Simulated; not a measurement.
# Atoms in InPd

InPd in the cubic space group Pm3̄m, with a = 3.246 Å. Cell and atoms were relaxed with PBEsol.

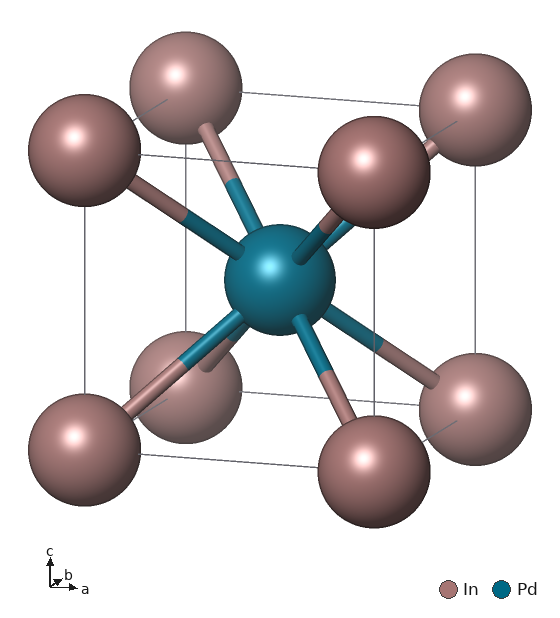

The frame is the conventional cell.

Each In has eight Pd neighbours, 2.81 Å away, at the corners of a regular cube. Each Pd has eight In neighbours, 2.81 Å away, at the corners of a regular cube.

With 1 formula unit in a cell of 34.2 Å³ the density is 10.74 g/cm³.

Run time: 6.6 s on 4 threads of Arm Neoverse V1, shared host (cell relaxation, PBEsol, InPd, 2 atoms, k-mesh 14×14×14, cutoff 420 eV).
